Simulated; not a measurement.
# V_O in ThSiO4 (I4_1/amd), charge +1, part 2 of 2

How does the lattice of ThSiO4 (I4_1/amd) respond to V_O at charge +1, and which states lie at the filling edge? The model is a cell of 96 host atoms with 1 O taken out.

Plane-wave PAW DFT, PBEsol; relaxation and single points of a defect supercell at fixed charge in a uniform background.

So far: The starting structure; Relaxation, PBEsol.

**3. Single point**

Level of this step: plane-wave PAW DFT, PBEsol; single point of a supercell at fixed charge in a uniform background; PAW set soft_1.

The energy is taken again at one point at (¼, ¼, ¼), on the same structure. This run also reports how far each state near the gap is spread, and the spin density at the nuclei.

The sampling is now one point at (¼, ¼, ¼).

qp1_M1.semi/input.yaml reads:

```yaml
crystal:
  checkpoint: "../qp1_M1.relax.run"
  host: checkpoint
total_charge: 1
basis:
  ecutwfc: 420
  xc_grid: 2
hamiltonian:
  xc: pbesol
  pseudopotentials: { kind: paw, paw: { folder: soft_1 }, xc_functional: pbe }
kpoints:
  mp_grid: { grid: [1, 1, 1], shift: [0.25, 0.25, 0.25] }
magnetization:
  spin_polarized: true
  initial_magnetization: 1
  spin_locking: { lock_magnetization: hard }
scf:
  occupations: { method: fermi_dirac, width: 0.01 }
  max_iter: 100
output:
  forces: true
  charged_corrections:
    epsilon: [3.7, 3.7, 3.93]
    static_epsilon: [13.49, 13.49, 12.0]
    defect_position: [0.583469, 0.672088, 0.588619]
  eigenvalues: true
  eigenstates: { localisation: true }
  populations: true
  efg: {}
  write_density: true
  write_potential: true
  volumetric_format: npy
checkpoint:
  read: "../qp1_M1.relax.run"
  write: "../qp1_M1.semi.run"
  compress: false
  write_wavefunctions: false
  write_every: 100000
```

Run with:

```sh
> dft run input.yaml --threads 4 --pin off --max-ram 17899MiB --backend cpu --events-out ev --progress --plain --runs-dir out
```

Numbers of over 12 decimals in the logs are rounded to 6 here.

Output:

```text
[...]
crystal.checkpoint: the structure is that of <dir>, a `relax` run, at its step 5: its result, under pbesol at a charge of 1 e; 95 atoms read, 0 with a starting moment; crystal.structure_sha256 for this input is
Th: projections on atomic orbitals take those of the free atom [Xe 4f14 5d10] 5f0 6s2 6p6 6d2 7s2, of charge +0.00 (hamiltonian.pseudopotentials.projection_atoms); [...]
Th: output.efg is read without spin–orbit coupling, which moves field gradients at and beside such atoms by some per cent and up to a factor of two; PAW files take it under magnetization.noncollinear and magnetization.spin_orbit
[...]
Crystal: 95 atoms, lattice volume = 1281.617 Å³
Basis set: ecut = 420 eV, 25017 PW (Γ), exchange–correlation on 160×160×160 points (8 copies of the dense FFT grid, shifted against one another)
Bands: 412, of which v1, the nominal top of the filled ones, is band 317 counted from 1 (316 counted from 0)
Symmetry: 1 space group operations
[...]
k-points: 1
[...]
Stability of the state it starts from, as read at its close in the collinear treatment: not read negative (Ritz values of 1 − χ₀K, real part plus size of imaginary part, from 1.0 to 1.2, by its mixing steps under no symmetry); [...]
Starting moments: Σ|m| = 1 μB on 95 of 95 sites; this step starts from the density that it was given
[...]
iter 1 solved again at ethr=3.53e-7 eV; its pass at ethr=3.10e-3 eV (dr2=2.24e-3 eV) is discarded
[...]
SCF iter   7: F=-254434.450183 eV  HF=-254434.450183 eV  |F-HF|=2.27e-9  |Δ(HF+E_count)|=   2.63e-8  Δρ=3.67e-7 (↑3.05e-7 ↓3.67e-7)  dr2=5.71e-9  dr2_m=1.93e-10  M=1.000 μB ∫|m|=1.034 μB  ethr=1.58e-11  ⟨swp⟩=6.5  Hψ=5135  notcnv=0
SCF 1 converged in 7 iterations: F = -254434.450183 eV  dr2 = 5.71e-9
[...]
SCF converged after 7 iterations
[...]
Magnetization: 1.0000 μB (317.0000 up, 316.0000 down)
Absolute magnetization: 1.0370 μB (∫|ρ↑−ρ↓|, with the PAW one-centre terms)
[...]
Per-site moments (μB) at R_I (Å): [(7.083959938368848e-6, 0.974373), (0.0019364, 0.969186), (-1.3966588967709038e-6, 0.678159), [... 92 left out ...]
Free energy (F): -254434.450183 eV
[...]
Internal energy: -254434.450183 eV  (E = F + TS)
E sigma→0 (E₀):  -254434.450183 eV
Fermi energy:    9.699610 (↑ 10.681595, ↓ 8.861167) eV
[...]
--- Forces (eV/Å), atoms counted from 1 ---
  atom   1  Th     0.00305286     0.00016844    -0.00142307
  atom   2  Th    -0.00227454     0.01803656     0.00646736
  [... 6 atoms left out ...]
  atom   9  O     -0.01685379    -0.03105984    -0.04879671
  [... 32 atoms left out ...]
  atom  42  O      0.01151785    -0.01153885     0.01138414
  [... 13 atoms left out ...]
  atom  56  O     -0.05154050     0.00041847     0.01221152
  [... 15 atoms left out ...]
  atom  72  O     -0.01750760     0.03163093    -0.04964023
  [... 12 atoms left out ...]
  atom  85  Th     0.00258457    -0.00128692    -0.01934892
  atom  86  Th    -0.01486151    -0.00016463     0.01563137
  atom  87  Si     0.03985691    -0.00099882     0.05610276
  [... 1 atom left out ...]
  atom  89  O     -0.00987786     0.00556587     0.02772863
  atom  90  O      0.01230950     0.01151887     0.01163020
  [... 3 atoms left out ...]
  atom  94  O      0.01195743     0.00052273     0.00211100
  [... 1 atom left out ...]
  max |Σ_I F_I| component: 1.69e-5 eV/Å
--- PAW observables at the nuclei: V_zz in 10²¹ V/m², potentials from the cell's mean, atoms counted from 1 ---
  [... 16 lines on atoms farther from the defect left out ...]
  atom   9  O  V_zz =    +5.240302   η = 0.2445   by run symmetry: allowed
            electrostatic potential = -625.526380 V   contact ρ = 2146.673291 e/Å³   contact ρ_s (e/Å³): all electrons +0.304614, valence +0.385697
  [... 64 lines on atoms farther from the defect left out ...]
  atom  42  O  V_zz =    +4.588751   η = 0.0651   by run symmetry: allowed
[...]
atom  56  O  V_zz =    +5.537631   η = 0.4848   by run symmetry: allowed
[...]
atom  72  O  V_zz =    +5.239840   η = 0.2444   by run symmetry: allowed
[...]
atom  85  Th V_zz =   +38.731793   η = 0.2194   by run symmetry: allowed
[...]
atom  86  Th V_zz =   +65.640709   η = 0.4245   by run symmetry: allowed
[...]
atom  87  Si V_zz =    +3.259037   η = 0.7143   by run symmetry: allowed
[...]
atom  89  O  V_zz =    +4.750493   η = 0.3602   by run symmetry: allowed
[...]
atom  90  O  V_zz =    +4.588995   η = 0.0652   by run symmetry: allowed
[...]
atom  94  O  V_zz =    +5.376787   η = 0.2960   by run symmetry: allowed
[...]
F Makov-Payne    = n/a  (the rows are of the electrons' constant alone; dft place-levels tells what screens the charge)
[...]
--- Band table (eV) ---
[...]
--- Löwdin populations: 95 sites ---
  site symbol       q [e]    m [muB]
     0     Th     10.7983     0.0003
     1     Th     10.8011     0.0068
  [... 6 atoms left out ...]
     8      O      6.6034     0.0526
  [... 32 atoms left out ...]
    41      O      6.6150     0.0039
  [... 13 atoms left out ...]
    55      O      6.5995     0.0694
  [... 15 atoms left out ...]
    71      O      6.6034     0.0526
  [... 12 atoms left out ...]
    84     Th     10.8643     0.1109
    85     Th     10.8277     0.1108
    86     Si      2.7102     0.4560
  [... 1 atom left out ...]
    88      O      6.6214     0.0028
    89      O      6.6150     0.0039
  [... 3 atoms left out ...]
    93      O      6.6177    -0.0010
  [... 1 atom left out ...]
  spilling = 0.007254 (of n_electrons = 633.000000)
```

The job ended after 2.6 min (4 threads of Arm Neoverse V1, shared host; peak memory 5 GiB; 10 min of CPU time).

In the SCF lines HF is the Harris–Foulkes energy and dr2 the Hartree energy of the density residual, in eV; the loop may stop once dr2 is under the threshold and the program's other checks hold. Hψ counts applications of the Hamiltonian.

Under PBEsol at one point at (¼, ¼, ¼) the largest force component on this structure is 0.06 eV/Å.

States next to the filling edge at the first k-point, on the run's own zero (eigenstates.tsv). The participation number counts the atoms that a state is spread over, of 95; bands count from 0.

| spin | band | energy (eV) | occupation | participation | largest share on | share |
| --- | --- | --- | --- | --- | --- | --- |
| down | 310 | 7.185 | 1.00 | 39.2 | O77 | 0.05 |
| down | 311 | 7.189 | 1.00 | 38.4 | O34 | 0.05 |
| down | 312 | 7.290 | 1.00 | 46.9 | O71 | 0.04 |
| down | 313 | 7.330 | 1.00 | 40.5 | O31 | 0.04 |
| down | 314 | 7.336 | 1.00 | 40.2 | O19 | 0.04 |
| down | 315 | 7.342 | 1.00 | 40.4 | O30 | 0.05 |
| down | 316 | 10.374 | 0.00 | 5.0 | Si87 | 0.41 |
| down | 317 | 12.524 | 0.00 | 5.4 | Th86 | 0.39 |
| down | 318 | 12.639 | 0.00 | 7.9 | Th86 | 0.27 |
| down | 319 | 12.688 | 0.00 | 9.1 | Th86 | 0.19 |
| down | 320 | 12.721 | 0.00 | 19.1 | Th85 | 0.11 |
| up | 311 | 7.188 | 1.00 | 38.3 | O34 | 0.05 |
| up | 312 | 7.285 | 1.00 | 46.5 | O71 | 0.04 |
| up | 313 | 7.328 | 1.00 | 40.2 | O31 | 0.04 |
| up | 314 | 7.335 | 1.00 | 39.9 | O19 | 0.04 |
| up | 315 | 7.341 | 1.00 | 40.0 | O30 | 0.05 |
| up | 316 | 9.025 | 1.00 | 4.7 | Si87 | 0.42 |
| up | 317 | 12.338 | 0.00 | 5.2 | Th86 | 0.39 |
| up | 318 | 12.522 | 0.00 | 6.1 | Th86 | 0.30 |
| up | 319 | 12.664 | 0.00 | 8.9 | Th86 | 0.20 |
| up | 320 | 12.715 | 0.00 | 17.9 | Th85 | 0.14 |
| up | 321 | 12.725 | 0.00 | 19.0 | Th86 | 0.13 |

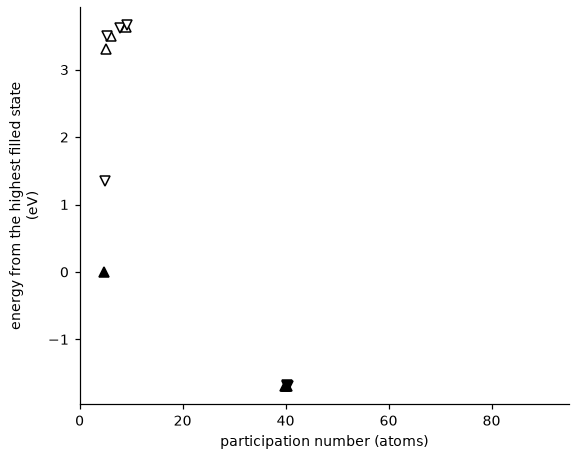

States next to the filling edge at the first k-point: energy against spread. Filled marks are occupied, open marks empty; triangles up and down are the spins.

Under PBEsol at one point at (¼, ¼, ¼), the highest filled state is spin up, spread over 5 of 95 atoms, and the lowest empty one, 1.35 eV above it, is spin down, spread over 5 of 95 atoms.

Valence electrons by atom (Löwdin), nearest atoms first, with the excess over far atoms of the same element, which can also hold differences between inequivalent host sites (the log counts sites from 0):

| atom | distance from the centre (Å) | electrons | excess |
| --- | --- | --- | --- |
| Si87 | 1.70 | 2.710 | 0.294 |
| Th86 | 2.46 | 10.828 | 0.032 |
| O56 | 2.47 | 6.599 | -0.014 |
| Th85 | 2.54 | 10.864 | 0.069 |
| O94 | 2.75 | 6.618 | 0.005 |
| O72 | 2.76 | 6.603 | -0.010 |
| O9 | 2.77 | 6.603 | -0.010 |
| O90 | 2.99 | 6.615 | 0.002 |

The largest moments in the atoms' spheres: O56 0.06, Si87 0.05, O72 0.04, O9 0.04, Th85 0.02, Th86 0.01 μB.

Contact couplings A = (2/3) μ0 ge μB gN μN ρs / (2S h), for each element's most abundant magnetic isotope:

| atom | isotope | distance from the centre (Å) | contact spin density (e/Å³) | A (MHz) |
| --- | --- | --- | --- | --- |
| Si87 | 29Si | 1.70 | 3.41 | -449.4 |
| Th86 | 229Th | 2.46 | 2.59 | 55.3 |
| O56 | 17O | 2.47 | 0.345 | -31.0 |
| O72 | 17O | 2.76 | 0.305 | -27.4 |
| O9 | 17O | 2.77 | 0.305 | -27.4 |
| Th50 | 229Th | 4.87 | 1.10 | 23.5 |
| Th85 | 229Th | 2.54 | 1.04 | 22.3 |
| Th13 | 229Th | 4.41 | 0.398 | 8.5 |
| O91 | 17O | 4.61 | 0.0448 | -4.0 |
| O82 | 17O | 4.44 | 0.0241 | -2.2 |

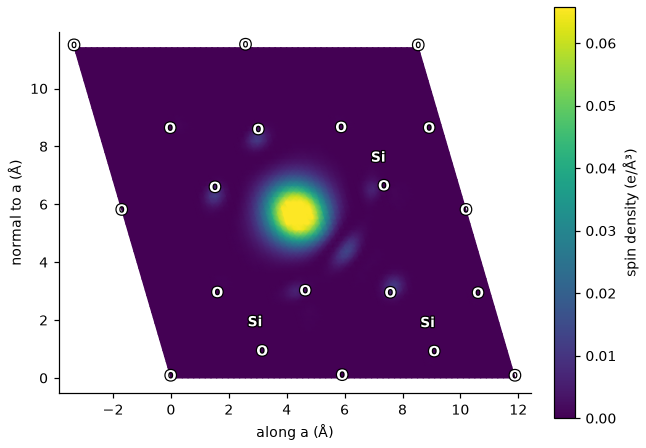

Spin density in the ac plane at fractional y = 0.672, through the centre, with atoms of Si and O within 0.45 Å of it.

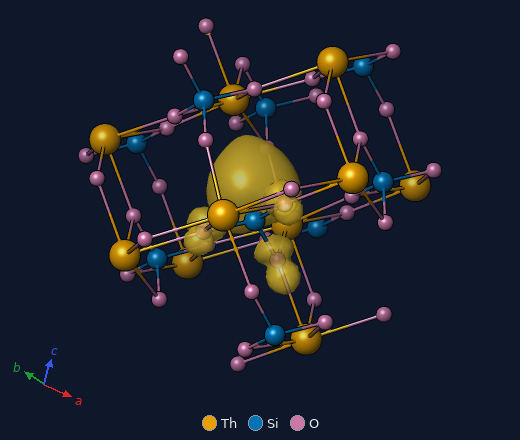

Surface of spin density = 0.016 e/Å³, which holds about 70 % of the integral of its size. Atoms within 5.5 Å of the centre are drawn.

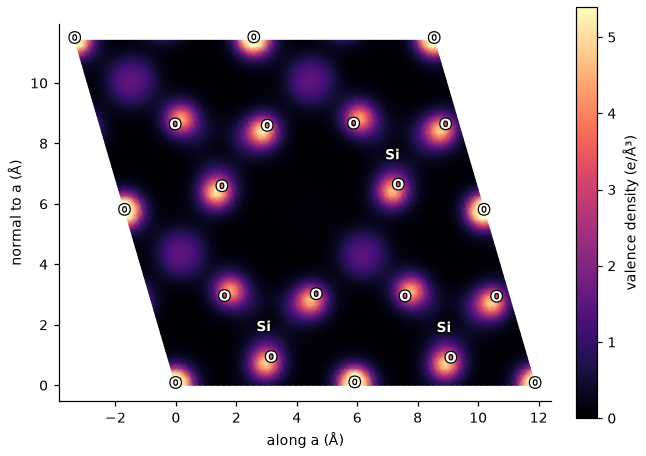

Valence density in the ac plane at fractional y = 0.672, through the centre, with atoms of Si and O within 0.45 Å of it. It is the smooth field of the valence electrons, not physical close to the nuclei.

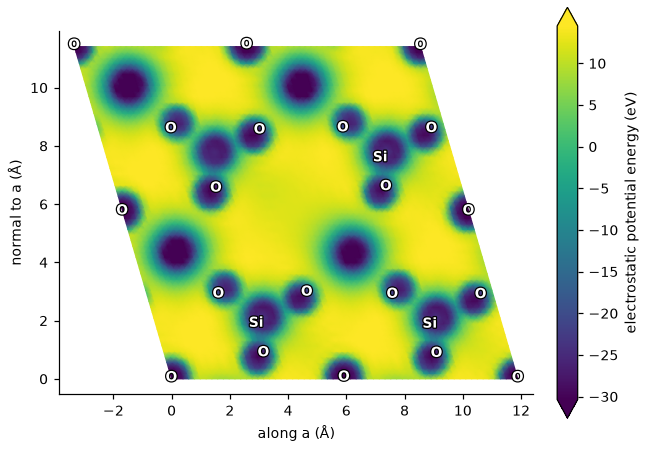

Electrostatic potential energy in the ac plane at fractional y = 0.672, through the centre, with atoms of Si and O within 0.45 Å of it. With pseudopotentials it is smooth inside the atoms' cores, unlike the true potential.

From the caveats of place-levels on the PBEsol run of this state at one point at (¼, ¼, ¼), each cut to its opening words:

- charge +1 (1 μB): how wide its charge is, is not read beside other atoms or cores, and a band state would take no correction
- charge +1 (1 μB): its displacements don't fall off away from the defect: farther atoms stand 0.02 Å off the host's places

**4. Summary of results**

| Quantity | Value |
| --- | --- |
| charge | +1 |
| total moment | 1.00 μB, locked in the input |
| energy gained in the first finished relaxation of this state as set up | 2.89 eV, from the randomly displaced start |
| largest displacement from the ideal sites | 0.10 Å |
| atoms nearest to the centre | Si 1.70, Th 2.46, O 2.47, Th 2.54, O 2.75, O 2.76, O 2.77 Å |
| highest filled state at the first k-point | spin up, spread over 5 of 95 atoms |
| lowest empty state at the first k-point | 1.35 eV above it, spin down, spread over 5 of 95 atoms |
| largest moment in an atom's sphere | 0.06 μB on O56, 2.5 Å from the centre |
| largest contact hyperfine coupling | -449 MHz (29Si, Si87) |

In words: At charge +1 the cell relaxes by 2.89 eV from its start (a figure that depends in part on that start) in its first finished relaxation; after the last one (PBEsol) atoms stand up to 0.10 Å from the ideal sites; at the first k-point the highest filled state is spread over 5 of 95 atoms and the lowest empty one lies 1.35 eV above it. place-levels (PBEsol) holds charge +1 at 1 μB, and puts (+2/+1) at 2.63 eV (no change of the lowest state) and (+1/0) at 2.08 eV (no change of the lowest state) above the valence top, with a gap of 4.99 eV. The energy fell by 2.888 eV from the randomly displaced start; against the sites as typed, Th86 ends farthest off, by 0.10 Å, once the mean shift is taken out. Keep in mind: one k-point off the zone centre stands for the whole zone; PBEsol makes the gap too small and tends to spread out bound carriers; spin–orbit coupling, which can matter with heavy atoms, is left out.

[Logs are printed without paths, hosts, clocks, repeated set-up lines and the standing remarks that a program may print on its own settings, such as how far it seeks lower states.]

[Hosts, paths, dates, database ids (printed as entryN), source tags and the programs' standing remarks are cut or masked in the printed files.]

[A defect's name tells the site on which it was built; relaxed atoms can leave that site.]

[For some hosts the program warned that the k-mesh of the response run may be too coarse for force constants and the static dielectric constant; such warnings are not shown here.]
